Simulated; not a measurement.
**C3H8OS: how energies converge with the basis set**

Aim: see how fast density functionals converge with the basis set for C3H8OS.

Computed with an electronic-structure code, Gaussian basis. Level: one geometry, several basis sets.

Plan: PBE0-D4/def2-SVP; ωB97M-V/def2-SVP; PBE0-D4/def2-QZVPP; ωB97M-V/def2-QZVPP; the functionals' def2-TZVPP values are taken from earlier runs.

## 1. The geometry

The geometry comes from an earlier relaxation with PBE0-D4 in a triple-zeta def2 set; it is a stationary point, not always the lowest conformer.

13 atoms, charge 0, spin multiplicity 1.

Atoms are counted from 1 here; the program's logs count them from 0.

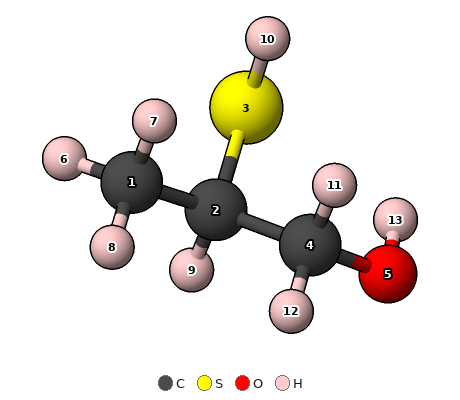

The structure; carbon dark grey, sulfur yellow, oxygen red, hydrogen pink; atoms are numbered from 1 in the order of the file.

Geometry (Å):

```
C    -1.3065    0.2344    0.7812
C    -0.2040    0.4093   -0.2421
S     1.0501    1.6238    0.2820
C     0.4550   -0.9120   -0.6105
O     1.4466   -0.7801   -1.5888
H    -1.7792    1.1875    1.0189
H    -0.9130   -0.1888    1.7095
H    -2.0734   -0.4473    0.4012
H    -0.6051    0.8577   -1.1570
H     1.3825    1.0061    1.4296
H     0.8484   -1.3784    0.3073
H    -0.3048   -1.5856   -1.0194
H     2.0239   -0.0615   -1.2970
```

## 2. PBE0-D4 in def2-SVP

Contents of in.yaml:

```yaml
crystal:
  periodic: [false, false, false]
  atoms:
    - {symbol: C, position_ang: [-1.306477, 0.234370, 0.781228]}
    - {symbol: C, position_ang: [-0.203965, 0.409311, -0.242106]}
    - {symbol: S, position_ang: [1.050058, 1.623797, 0.281977]}
    - {symbol: C, position_ang: [0.455018, -0.911978, -0.610549]}
    - {symbol: O, position_ang: [1.446553, -0.780077, -1.588765]}
    - {symbol: H, position_ang: [-1.779209, 1.187523, 1.018937]}
    - {symbol: H, position_ang: [-0.913008, -0.188804, 1.709549]}
    - {symbol: H, position_ang: [-2.073397, -0.447264, 0.401153]}
    - {symbol: H, position_ang: [-0.605147, 0.857746, -1.156955]}
    - {symbol: H, position_ang: [1.382517, 1.006091, 1.429593]}
    - {symbol: H, position_ang: [0.848362, -1.378392, 0.307300]}
    - {symbol: H, position_ang: [-0.304806, -1.585567, -1.019410]}
    - {symbol: H, position_ang: [2.023900, -0.061456, -1.296952]}
basis:
  gaussian: {orbitals: def2-SVP}
hamiltonian: {xc: pbe0, dispersion: d4}
output: {orbitals: {seedname: orbitals}}
```

Standard output:

```text
Functional definition: PBE0
  name "PBE0"
  cite "Adamo & Barone, J. Chem. Phys. 110, 6158 (1999) doi:10.1063/1.478522"
  cite "Perdew, Burke & Ernzerhof, Phys. Rev. Lett. 77, 3865 (1996) doi:10.1103/PhysRevLett.77.3865"
  parent pbe
  parameter a = 0.25
  parameter kappa = 0.804
  parameter beta = 0.06672455060314922
  exchange = (1 - a)*pbe_x(kappa = kappa, mu = beta*pi^2/3) + a*exact_x
  correlation = pbe_c(beta = beta)
1289 factors; their error is unknown
mean field evaluation 1: about -16100.4987 eV, gradient 5.3e1 eV
mean field evaluation 2: about -16097.8952 eV, gradient 6.3e1 eV
mean field evaluation 4: about -16106.7445 eV, gradient 2.1e0 eV
mean field evaluation 8: about -16106.7550 eV, gradient 8.3e-2 eV
mean field evaluation 16: about -16106.7987 eV, gradient 4.9e-5 eV
mean field -16106.79866530 eV, -591.9139333694 hartree, gradient 4.9e-5 eV, S^2 0.000000; 0 other end points of the search recorded, 0 dependent functions left out
reference -16106.79868933 eV, -591.9139342526 hartree; 25, 25 occupied and 89, 89 virtual orbitals, 1289 factors
Total energy: -16107.02771908 eV, -591.9223509407 hartree
```

Run time: 1.2 s. Hardware: 4 threads, shared host; peak memory 0.26 GiB.

## 3. ωB97M-V in def2-SVP

Changes to in.yaml since step 2:

```diff
@@ -18,3 +18,3 @@
   gaussian: {orbitals: def2-SVP}
-hamiltonian: {xc: pbe0, dispersion: d4}
+hamiltonian: {xc: {name: wB97M-V}}
 output: {orbitals: {seedname: orbitals}}
```

Standard output, cut to the lines that bear on the results:

```text
Functional definition: wB97M-V
  name "wB97M-V"
  cite "Mardirossian & Head-Gordon, J. Chem. Phys. 144, 214110 (2016) doi:10.1063/1.4952647"
  cite "Becke, J. Chem. Phys. 107, 8554 (1997) doi:10.1063/1.475007"
  cite "Vydrov & Van Voorhis, J. Chem. Phys. 133, 244103 (2010) doi:10.1063/1.3521275"
  # Of w^i u^j: cxij and so on, Table III.
[...]
  gx(w, u) = 1 - cx + cx01*u + cx10*w
  gss(w, u) = css00 + css04*u^4 + css10*w + css20*w^2 + css43*w^4*u^3
  gos(w, u) = cos00 + cos10*w + (cos20 + cos21*u)*w^2 + (cos60 + cos61*u)*w^6
[...]
      + integral(e_c_pw_mod_opposite_spin*gos(b97_w_opposite, b97_u_opposite)) + vv10(b, c)
1286 factors; their error is unknown
323 factors; integrals over basis functions are off by at most 8.2e-6 eV
[...]
mean field -16113.35480323 eV, -592.1548669945 hartree, gradient 2.3e-5 eV, S^2 0.000000; 0 other end points of the search recorded, 0 dependent functions left out
reference -16113.35484260 eV, -592.1548684415 hartree; 25, 25 occupied and 89, 89 virtual orbitals, 1286 factors
Total energy: -16113.35484260 eV, -592.1548684415 hartree
```

Wall time 4.7 s (4 threads, shared host); peak memory 0.36 GiB.

## 4. PBE0-D4 in def2-QZVPP

Changes to in.yaml since step 3:

```diff
@@ -17,4 +17,4 @@
 basis:
-  gaussian: {orbitals: def2-SVP}
-hamiltonian: {xc: {name: wB97M-V}}
+  gaussian: {orbitals: "def2-QZVPP.json"}
+hamiltonian: {xc: pbe0, dispersion: d4}
 output: {orbitals: {seedname: orbitals}}
```

Standard output:

```text
Functional definition: PBE0
  name "PBE0"
  cite "Adamo & Barone, J. Chem. Phys. 110, 6158 (1999) doi:10.1063/1.478522"
  cite "Perdew, Burke & Ernzerhof, Phys. Rev. Lett. 77, 3865 (1996) doi:10.1103/PhysRevLett.77.3865"
  parent pbe
  parameter a = 0.25
  parameter kappa = 0.804
  parameter beta = 0.06672455060314922
  exchange = (1 - a)*pbe_x(kappa = kappa, mu = beta*pi^2/3) + a*exact_x
  correlation = pbe_c(beta = beta)
1579 factors; their error is unknown
mean field evaluation 1: about -16107.0457 eV, gradient 6.9e1 eV
mean field evaluation 2: about -16098.1634 eV, gradient 9.2e1 eV
mean field evaluation 4: about -16117.1893 eV, gradient 4.5e0 eV
mean field evaluation 8: about -16117.2310 eV, gradient 8.1e-2 eV
mean field evaluation 16: about -16117.2401 eV, gradient 1.1e-4 eV
mean field -16117.24006524 eV, -592.2976477398 hartree, gradient 4.6e-5 eV, S^2 0.000000; 0 other end points of the search recorded, 0 dependent functions left out
reference -16117.24010340 eV, -592.2976491422 hartree; 25, 25 occupied and 513, 513 virtual orbitals, 1579 factors
Total energy: -16117.46913315 eV, -592.3060658303 hartree
```

It took 10 s on 4 threads, shared host; peak memory 2.1 GiB.

## 5. ωB97M-V in def2-QZVPP

Changes to in.yaml since step 4:

```diff
@@ -18,3 +18,3 @@
   gaussian: {orbitals: "def2-QZVPP.json"}
-hamiltonian: {xc: pbe0, dispersion: d4}
+hamiltonian: {xc: {name: wB97M-V}}
 output: {orbitals: {seedname: orbitals}}
```

Standard output, cut to the lines that bear on the results:

```text
Functional definition: wB97M-V
  name "wB97M-V"
  cite "Mardirossian & Head-Gordon, J. Chem. Phys. 144, 214110 (2016) doi:10.1063/1.4952647"
  cite "Becke, J. Chem. Phys. 107, 8554 (1997) doi:10.1063/1.475007"
  cite "Vydrov & Van Voorhis, J. Chem. Phys. 133, 244103 (2010) doi:10.1063/1.3521275"
  # Of w^i u^j: cxij and so on, Table III.
[...]
  gx(w, u) = 1 - cx + cx01*u + cx10*w
  gss(w, u) = css00 + css04*u^4 + css10*w + css20*w^2 + css43*w^4*u^3
  gos(w, u) = cos00 + cos10*w + (cos20 + cos21*u)*w^2 + (cos60 + cos61*u)*w^6
[...]
      + integral(e_c_pw_mod_opposite_spin*gos(b97_w_opposite, b97_u_opposite)) + vv10(b, c)
1551 factors; their error is unknown
415 factors; integrals over basis functions are off by at most 7.0e-6 eV
[...]
mean field -16124.04105674 eV, -592.5475795675 hartree, gradient 2.9e-5 eV, S^2 0.000000; 0 other end points of the search recorded, 0 dependent functions left out
reference -16124.04111627 eV, -592.5475817554 hartree; 25, 25 occupied and 513, 513 virtual orbitals, 1551 factors
Total energy: -16124.04111627 eV, -592.5475817554 hartree
```

Wall time 23 s (4 threads, shared host); peak memory 2.5 GiB.

## 6. Functionals by basis

The def2-TZVPP values come from earlier runs at the same geometry.

```tsv
functional	basis	functions	energy (eV)	from the largest (eV)	HOMO (eV)	LUMO (eV)
PBE0-D4	def2-SVP	114	-16107.0277	10.441	-7.12	0.83
PBE0-D4	def2-TZVPP	278	-16116.8333	0.636	-7.23	0.33
PBE0-D4	def2-QZVPP	538	-16117.4691	0.000	-7.26	0.15
ωB97M-V	def2-SVP	114	-16113.3548	10.686	-9.34	2.78
ωB97M-V	def2-TZVPP	278	-16123.4233	0.618	-9.48	2.11
ωB97M-V	def2-QZVPP	538	-16124.0411	0.000	-9.51	1.64
```

## 7. Results

| quantity | value |
| --- | --- |
| PBE0-D4: double and triple zeta above quadruple | 10.44, 0.64 eV |
| ωB97M-V: double and triple zeta above quadruple | 10.69, 0.62 eV |

In words: For PBE0-D4 the step from double to triple zeta gains 9.81 eV and the next only 0.64 eV. These are total energies; as a rule much of such shifts cancels in differences, which this series doesn't test. The LUMO of ωB97M-V is positive and keeps falling with the basis (2.78 to 1.64 eV): an unbound level that the basis holds in place.

For PBE0-D4 the largest set took about 8 times as long as the smallest (10 s against 1.2 s).
